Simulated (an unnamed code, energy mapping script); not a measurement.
# TiBr2: J from the energies of magnetic orders, part 2 of 2

How strongly do the moments of TiBr2 couple under r²SCANh? The plan is to run several orders and fit a Heisenberg model.

r²SCANh; plane waves, collinear spin, no spin–orbit coupling.

So far. Step 2 (Run 1 (parallel; cell A, 6 atoms)): The run ends ferromagnetic.

The database entry behind the starting cell has ideal inner coordinates that were not refined, so it need not match the best structure at ambient conditions.

### Step 3. Compensated +− start in cell A (6 atoms)

This order reverses 4 of the 6 neighbours at 3.63 Å, counted for an average magnetic atom.

Input file input.yaml:

```yaml
crystal:
  lattice:
    - [-3.629, 0.0, 0.0]
    - [0.0, 6.28561238, 0.0]
    - [1.8145, -3.14280619, -6.492]
  atoms:
    - { symbol: Ti, position: [0.0, 0.0, 0.0], spin: 1.0 }
    - { symbol: Ti, position: [0.5, 0.5, 0.0], spin: -1.0 }
    - { symbol: Br, position: [0.875, 0.208333334, 0.75] }
    - { symbol: Br, position: [0.375, 0.708333333, 0.75] }
    - { symbol: Br, position: [0.125, 0.791666666, 0.25] }
    - { symbol: Br, position: [0.625, 0.291666667, 0.25] }
magnetization:
  spin_polarized: true
kpoints:
  mp_grid: { grid: [5, 3, 5] }
hamiltonian:
  xc: r2scanh
scf:
  occupations: { method: fermi_dirac, width: 0.05 }
output:
  eigenvalues: true
```

The run is started by

```sh
$ dft run input.yaml --threads 4 --pin off --max-ram 8192MiB --backend cpu --events-out ev --progress --plain --runs-dir out
```

Numbers of over 12 decimals in the logs are rounded to 6 here.

Output:

```text
[...]
Crystal: 6 atoms, lattice volume = 148.086 Å³
Basis set: ecut = 500 eV, 3787 PW (Γ), exchange–correlation on 108×192×240 points (64 copies of the dense FFT grid, shifted against one another)
Bands: 33, of which v1, the nominal top of the filled ones, is band 26 counted from 1 (25 counted from 0)
Symmetry: 4 space group operations
[...]
k-points: 24 of 75
[...]
Starting moments: Σ|m| = 2 μB on 2 of 6 sites
Starting magnetic order: antiferromagnet; a translation exchanges its spin sublattices: spin-degenerate at every k-point
[...]
the translation (0.5, 0.5, 0) carries every atom to within crystal.symmetry.tolerance of an atom of its element with the starting moment reversed, but both spin channels are solved: under a hybrid functional one channel is solved only on norm-conserving pseudopotentials (hamiltonian.pseudopotentials.kind)
SCF iter   1: F=—  HF=-16197.402849 eV  |F-HF|=—  |Δ(HF+E_count)|=         —  Δρ=8.37e-2 (↑8.37e-2 ↓8.36e-2)  dr2=9.55e1  dr2_τ=4.68e-1  dr2_m=8.45e-1  M=0.000 μB ∫|m|=3.679 μB  β_m=1.00  ethr=1.00e-1  ⟨swp⟩=3.1  Hψ=4357  notcnv=0
[...]
SCF iter  13: F=-16188.262673 eV  HF=-16188.262675 eV  |F-HF|=2.26e-6  |Δ(HF+E_count)|=   2.54e-5  Δρ=7.15e-5 (↑7.15e-5 ↓7.04e-5)  dr2=1.33e-5  dr2_τ=1.91e-7  dr2_m=3.22e-6  M=0.000 μB ∫|m|=3.721 μB  ethr=1.79e-7  ⟨swp⟩=3.8  Hψ=3265  notcnv=0  defer=1
SCF 1 stopped early in 13 iterations: F = -16188.262673 eV  dr2 = 1.33e-5
[...]
Frozen-core exchange: fock
SCF iter   1: F=—  HF=-16186.791789 eV  |F-HF|=—  |Δ(HF+E_count)|=         —  Δρ=2.53e-3 (↑2.53e-3 ↓2.51e-3)  dr2=1.80e-2  dr2_τ=5.92e-4  dr2_m=4.35e-3  M=0.000 μB ∫|m|=3.813 μB  β_m=0.30  ethr=2.55e-7  ⟨swp⟩=12.3  Hψ=9578  notcnv=0
[...]
SCF iter   7: F=-16186.820399 eV  HF=-16186.820398 eV  |F-HF|=1.01e-6  |Δ(HF+E_count)|=   1.16e-5  Δρ=8.25e-5 (↑8.25e-5 ↓7.44e-5)  dr2=1.30e-5  dr2_τ=2.05e-7  dr2_m=4.91e-6  M=0.000 μB ∫|m|=3.868 μB  ethr=2.11e-8  ⟨swp⟩=3.7  Hψ=6690  notcnv=0  defer=31
SCF 2 stopped early in 7 iterations: F = -16186.820399 eV  dr2 = 1.30e-5
hybrid outer 1: dexx = +3.408e-2 eV, tail = 6.31e-5 eV
Frozen-core exchange: fock
SCF iter   1: F=—  HF=-16186.820466 eV  |F-HF|=—  |Δ(HF+E_count)|=         —  Δρ=3.67e-5 (↑3.52e-5 ↓3.67e-5)  dr2=1.35e-5  dr2_τ=1.28e-7  dr2_m=4.36e-7  M=0.000 μB ∫|m|=3.868 μB  β_m=0.30  ethr=6.06e-7  ⟨swp⟩=6.5  Hψ=4192  notcnv=0
[...]
SCF iter   7: F=-16186.820501 eV  HF=-16186.820501 eV  |F-HF|=2.26e-8  |Δ(HF+E_count)|=   2.74e-7  Δρ=7.23e-6 (↑5.76e-6 ↓7.23e-6)  dr2=7.80e-8  dr2_τ=1.32e-9  dr2_m=3.61e-8  M=0.000 μB ∫|m|=3.868 μB  ethr=7.87e-10  ⟨swp⟩=4.3  Hψ=4234  notcnv=0  defer=6
SCF 3 converged in 7 iterations: F = -16186.820501 eV  dr2 = 7.80e-8
[...]
Magnetization: 0.0000 μB (26.0000 up, 26.0000 down)
Absolute magnetization: 3.8564 μB (∫|ρ↑−ρ↓|, with the PAW one-centre terms)
[...]
Per-site moments (μB) at R_I (Å): [(1.511169, 1.093242), (-1.511164, 1.093242), (0.00225808, 1.093242), (-0.00226049, 1.093242), (0.00225808, 1.093242), (-0.00226049, 1.093242)]
Free energy (F): -16186.820499 eV
Frozen-core exchange: fock
[...]
Internal energy: -16186.820499 eV  (E = F + TS)
E sigma→0 (E₀):  -16186.820499 eV
Entropy (-TS):   -0.000000 eV (-0.000 meV/atom)
Fermi energy:    7.708854 eV
[...]
--- Band table (eV; the first three rows and the last of 48) ---
  k-point 0 ↑: bands = [... 22 lower, 4.1295, 4.1462, 6.1927, 6.6885, 8.4501, 9.1745, 10.1850, 10.5041, ... 3 higher]
  k-point 1 ↑: bands = [... 22 lower, 4.0969, 4.1132, 6.2047, 6.6917, 8.5188, 9.2136, 10.2296, 10.5470, ... 3 higher]
  k-point 2 ↑: bands = [... 22 lower, 4.0415, 4.0575, 6.2228, 6.6964, 8.5757, 9.2573, 10.3029, 10.6088, ... 3 higher]
  k-point 23 ↓: bands = [... 22 lower, 2.8849, 3.1551, 6.3524, 6.7004, 9.0776, 10.1063, 10.4376, 10.6463, ... 3 higher]
```

The job ended after 3.3 min (4 threads of Arm Neoverse V1, shared host; peak memory 5.7 GiB).

Spin moment in the sphere by atom:

```tsv
atom	spin moment in the sphere (μB)
Ti1	1.51
Ti2	-1.51
Br3	0.00
Br4	0.00
Br5	0.00
Br6	0.00
```

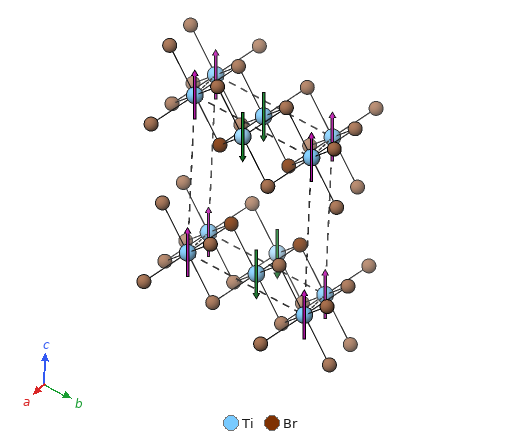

Spin moment in the sphere as arrows, the longest 1.51 μB. Up and down stand for the sign. Arrows give size and sign along the axis of quantisation, drawn up and down the page. The two directions have two colours. Some periodic images of atoms are drawn too.

The run ends antiferromagnetic, 81.76 meV a magnetic atom below the parallel order of its cell.

### Step 4. The fit

Each energy difference is a sum of couplings weighted by the pairs that the order reverses. A few near shells are fitted to the differences by least squares. Energies are those extrapolated to zero occupation width, not the free energies F.

The orders side by side; each is measured from the parallel order in the same cell and on the same mesh:

```tsv
order	atoms	energy (meV a magnetic atom)	moments (μB)	moments kept as typed	opposed neighbours at 3.63 Å
parallel	6	0.00	1.58	yes	0
compensated +−	6	-81.76	1.51	yes	4
```

Fitted to E = −Σ J e·e over ordered pairs of unit vectors (J > 0 favours parallel moments):

```tsv
pair	distance (Å)	neighbours	J (meV)
Ti–Ti	3.63	6	-10.2
```

These orders cannot tell some unfitted shells from fitted ones: the value at 3.63 Å holds J(3.63) + J(6.29) + 0.5 J(6.49); other unfitted shells add to the values wholly or in part. No temperature is drawn.

Limits of this fit: one energy difference fixes this value, which holds the part of every shell that the order reverses; open shells started apart.

### Step 5. Beside the first set of runs

The first set of orders, under PBE+U (3 eV), took 71 s of CPU time summed over its finished orders (seed run apart), these 30 min.

```tsv
quantity	this set	first set
J at 3.63 Å, meV	-10.2	-7.18
```

The coupling that led in the first set goes from -7.18 to -10.2 meV.

### Step 6. Summary of results

| Item | Value |
| --- | --- |
| lowest order tried | compensated +− |
| largest fitted value (a combination of shells), Ti–Ti at 3.63 Å | -10.2 meV |

What this shows: Of the orders tried, TiBr2 prefers the order “compensated +−” under r²SCANh, with 4 of 6 neighbours at 3.63 Å opposed. How the layers stack magnetically is not fixed by these couplings. Orders that were not tried, spirals among them, may lie lower. The coupling at 3.63 Å is 1.4 times that of the first set, at 26 times the CPU time. The largest fitted value is -10 meV, at 3.63 Å. It is a combination of shells that these orders cannot split, so neither its size nor its sign can be laid on that pair alone. The orders also reverse pairs at 6.29 and 6.49 Å, which are not fitted, so the fitted values hold their part too. No fitted order reverses the pairs at 7.26 Å, so their coupling is unknown and is set to zero in the model. 1 energy difference fixes 1 coupling with none to spare, so the fit tests nothing. In the fitted orders moments change by up to 4.5 % against the parallel run of the same cell, so their size stays put. With a near shell that the orders cannot separate, no temperature is given. The fit is in doubt: open shells started apart. The couplings are then rough, the small ones most of all.

[Logs and program files are shortened in this print: banners, set-up blocks, solver, clock and traceback lines can be left out without a mark of their own.]

[Logs are printed without paths, hosts, clocks, repeated set-up lines and the standing remarks that a program may print on its own settings, such as how far it seeks lower states.]

[Hosts, paths, dates, database ids (printed as entryN), source tags and the programs' standing remarks are cut or masked in the printed files.]

[Where a cell is said to come from a database of computed structures, the database is the Materials Project.]
